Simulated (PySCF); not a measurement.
# Propanal (C3H6O): electronic excitations at several levels of theory, part 2 of 2

PySCF 2.14.0. Atoms count from 0. Earlier steps stand in the parts before.

## 9. TDDFT and polarisability: PBE0/def2-TZVPD

What the job is given:

```
{"job": {"kind": "uv", "xc": "PBE0", "basis": "def2-TZVPD"}, "charge": 0, "multiplicity": 1}
C     -1.052063     0.529275    -0.091922
C     -0.011271    -0.571013    -0.089037
C      1.380969    -0.095214     0.212844
O      1.679526     1.043549     0.453900
H     -2.048016     0.134736    -0.338331
H     -0.796414     1.307545    -0.825658
H     -1.106985     1.020948     0.890132
H     -0.245878    -1.364883     0.645288
H      0.036255    -1.104919    -1.056865
H      2.163877    -0.900022     0.199654
```

With the program's defaults for keys left out, this is: TDDFT PBE0/def2-TZVPD, vertical, gas phase, core orbitals frozen in the response.

Standard output:

```text
coarse grid: 8064 points
cycle   1  E = -192.8777607732  dE =  3.837e-01  |g| = 7.727e-01  |ddm| = 2.647e+00
cycle   2  E = -192.4466835961  dE =  4.311e-01  |g| = 1.669e+00  |ddm| = 2.243e+00
cycle   3  E = -192.9954456105  dE = -5.488e-01  |g| = 1.271e-01  |ddm| = 1.772e+00
cycle   4  E = -192.9984086859  dE = -2.963e-03  |g| = 6.782e-02  |ddm| = 1.850e-01
cycle   5  E = -192.9994669731  dE = -1.058e-03  |g| = 8.584e-03  |ddm| = 7.026e-02
cycle   6  E = -192.9994824307  dE = -1.546e-05  |g| = 2.220e-03  |ddm| = 1.211e-02
cycle   7  E = -192.9994833533  dE = -9.226e-07  |g| = 7.933e-04  |ddm| = 3.419e-03
final grid: 77064 points
cycle   8  E = -192.9926375443  dE = -3.156e-05  |g| = 1.043e-02  |ddm| = 1.617e-01
cycle   9  E = -192.9925860486  dE =  5.150e-05  |g| = 1.962e-02  |ddm| = 1.979e-02
cycle  10  E = -192.9926580134  dE = -7.196e-05  |g| = 2.068e-03  |ddm| = 1.215e-02
cycle  11  E = -192.9926589168  dE = -9.034e-07  |g| = 1.823e-04  |ddm| = 1.906e-03
cycle  12  E = -192.9926589244  dE = -7.587e-09  |g| = 5.527e-05  |ddm| = 3.719e-04
cycle  13  E = -192.9926589250  dE = -6.388e-10  |g| = 1.780e-05  |ddm| = 8.357e-05
converged SCF energy = -192.9926589250

Static polarisability (au): isotropic 42.274, principal 34.303 45.973 46.547

Singlet excitations
state   eV       nm        f      main configurations
  1   4.3825    282.9   0.00019   H->L 0.99
  2   6.6208    187.3   0.01723   H->L+1 0.96
  3   7.2772    170.4   0.05739   H->L+2 0.96
  4   7.5719    163.7   0.00177   H->L+3 0.95
  5   7.8262    158.4   0.01072   H->L+4 0.99
  6   8.1317    152.5   0.08947   H-1->L 0.92
  7   8.2699    149.9   0.00103   H-2->L 0.90
  8   8.3668    148.2   0.05989   H->L+5 0.96
  9   8.5714    144.6   0.00080   H-3->L 0.80, H-4->L 0.12
 10   8.7406    141.8   0.04401   H->L+6 0.97

Triplet excitations (Tamm-Dancoff, eV): 3.7425 6.0043 6.4489 7.0823
```

Run time: 11 s. Hardware: 1 thread, shared host.

In short: HOMO -7.46 eV, LUMO -0.66 eV; lowest singlet 4.38 eV.

## 10. Excited states and response: PBE0/6-31+G*

The job, as its differences from that of step 9:

```diff
@@ -1,2 +1,2 @@
-{"job": {"kind": "uv", "xc": "PBE0", "basis": "def2-TZVPD"}, "charge": 0, "multiplicity": 1}
+{"job": {"kind": "uv", "xc": "PBE0", "basis": "6-31+G*"}, "charge": 0, "multiplicity": 1}
 C     -1.052063     0.529275    -0.091922
```

With the program's defaults for keys left out, this is: TDDFT PBE0/6-31+G*, vertical, gas phase, core orbitals frozen in the response.

Standard output:

```text
coarse grid: 8064 points
cycle   1  E = -192.8422068433  dE =  3.940e-01  |g| = 7.248e-01  |ddm| = 2.749e+00
cycle   2  E = -192.4551942127  dE =  3.870e-01  |g| = 1.560e+00  |ddm| = 5.439e+00
cycle   3  E = -192.9532970075  dE = -4.981e-01  |g| = 1.181e-01  |ddm| = 4.910e+00
cycle   4  E = -192.9561655068  dE = -2.868e-03  |g| = 5.651e-02  |ddm| = 1.803e-01
cycle   5  E = -192.9569314690  dE = -7.660e-04  |g| = 6.350e-03  |ddm| = 6.868e-02
cycle   6  E = -192.9569398349  dE = -8.366e-06  |g| = 1.868e-03  |ddm| = 1.015e-02
final grid: 77064 points
cycle   7  E = -192.9209509624  dE = -3.352e-08  |g| = 1.145e-02  |ddm| = 2.905e-02
cycle   8  E = -192.9208808333  dE =  7.013e-05  |g| = 2.210e-02  |ddm| = 3.320e-02
cycle   9  E = -192.9209780182  dE = -9.718e-05  |g| = 1.973e-03  |ddm| = 2.361e-02
cycle  10  E = -192.9209789380  dE = -9.198e-07  |g| = 6.988e-05  |ddm| = 2.143e-03
cycle  11  E = -192.9209789391  dE = -1.085e-09  |g| = 2.824e-05  |ddm| = 1.307e-04
cycle  12  E = -192.9209789393  dE = -1.720e-10  |g| = 1.180e-05  |ddm| = 5.555e-05
converged SCF energy = -192.9209789393

Static polarisability (au): isotropic 38.342, principal 30.236 41.212 43.579

Singlet excitations
state   eV       nm        f      main configurations
  1   4.4317    279.8   0.00016   H->L 0.99
  2   6.7716    183.1   0.02580   H->L+1 0.94
  3   7.2698    170.5   0.04916   H->L+2 0.96
  4   7.6189    162.7   0.00212   H->L+3 0.92
  5   7.7076    160.9   0.01043   H->L+4 0.98
  6   8.2387    150.5   0.08732   H-1->L 0.91
  7   8.3051    149.3   0.07226   H->L+5 0.94
  8   8.3590    148.3   0.00099   H-2->L 0.90
  9   8.6482    143.4   0.00087   H-3->L 0.86
 10   8.7067    142.4   0.00335   H->L+6 0.86, H->L+8 0.09

Triplet excitations (Tamm-Dancoff, eV): 3.7968 6.0408 6.5654 7.0954
```

It took 3.5 s on 1 thread, shared host.

In short: HOMO -7.47 eV, LUMO -0.61 eV; lowest singlet 4.43 eV.

## 11. Run by run: electronic excitations

Excitations and ground-state properties, with basis size and wall time:

```tsv
run	lowest singlet (eV)	brightest (eV)	f	gap (eV)	α (Å³)	μ (D)	functions	time
wB97X-D/def2-SVPD	4.42	8.51	0.104	10.66	6.11	2.85	131	13 s
LC-wPBE/def2-SVPD	4.38	8.96	0.125	12.11	5.96	2.87	131	17 s
PBE0/6-31G*	4.47	10.05	0.139	6.97	5.03	2.55	68	2.9 s
PBE0/def2-SVP	4.44	9.99	0.119	6.93	5.18	2.55	86	3.7 s
PBE0/def2-TZVP	4.41	8.15	0.091	6.85	5.90	2.71	160	8.9 s
PBE0/aug-cc-pVDZ	4.37	8.08	0.083	6.76	6.27	2.76	146	7.4 s
PBE0/def2-TZVPD	4.38	8.13	0.089	6.80	6.26	2.75	205	11 s
PBE0/6-31+G*	4.43	8.24	0.087	6.86	5.68	2.82	84	3.5 s
```

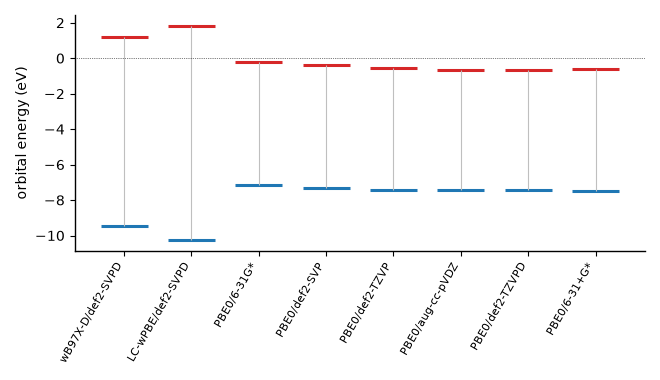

HOMO (blue) and LUMO (red) run by run.

Measured dipole: 2.52 D (gas; NIST CCCBDB Release 22 (SRD 101), experimental dipoles).

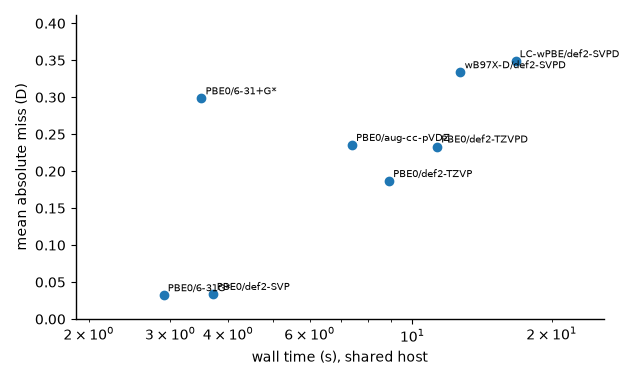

Cost against miss for the measured dipole.

Measured polarisability: 6.35 Å³ (gas; NIST CCCBDB Release 22 (SRD 101), experimental polarizabilities).

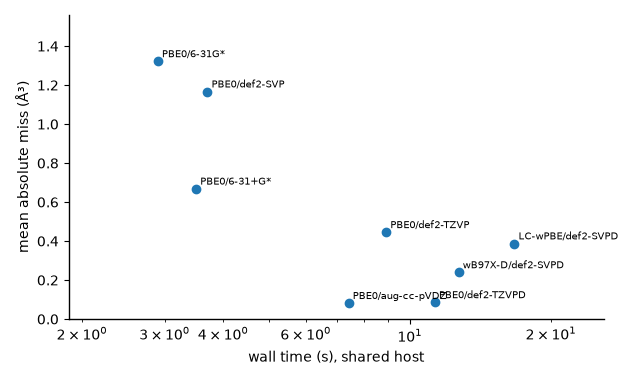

Cost against miss for the measured polarisability.

## 12. Outcome

What follows sums up all 2 parts.

| quantity | value |
| --- | --- |
| point group | Cs |
| rotational constants (main isotopes) | 16.80, 5.91, 4.62 GHz |
| lowest singlet (wB97X-D/def2-SVPD) | 4.42 eV (281 nm), f = 0.000 |
| brightest single state of those computed | state 4, 8.51 eV, f = 0.104 |
| lowest triplet | 3.86 eV |
| vertical ionisation energy (ΔSCF) | 10.05 eV |
| range of the lowest singlet | 4.37 to 4.47 eV |

Single values in the summary come from the first run of each kind that ended normally (wB97X-D/def2-SVPD), which need not be the best level. Relaxing lowered the energy by 0.052 eV in 8 steps; the close pair that moved most is C2–O3, from 1.226 to 1.202 Å. The first singlet state (HOMO→LUMO 0.99) lies at 4.42 eV and is dark; of the 10 states computed, the strongest absorption comes from state 4 at 8.51 eV (the last state computed is bright too, and its partners may lie past the list). The lowest triplet lies 0.56 eV below the lowest singlet (triplets in Tamm-Dancoff, singlets in full TDDFT). At wB97X-D/def2-SVPD, the highest states lie near or above the ionisation energy, where they hang on the basis. The dipole moment, 2.85 D, compares with 2.52 D measured. The polarisability is 4 % below the measured 6.35 Å³. The lowest singlet runs from 4.37 eV (PBE0/aug-cc-pVDZ) to 4.47 eV (PBE0/6-31G*), while the orbital gap spans 6.76 to 12.11 eV. The lowest state need not be the same one in every run. The runs solved for a few states only, so the brightest column depends on that window. For the measured dipole, PBE0/6-31G* misses least (0.03 D, 2.9 s) and LC-wPBE/def2-SVPD most (0.35 D, 17 s). One molecule ranks no method: errors cancel, and vibration and temperature are missing from all runs.
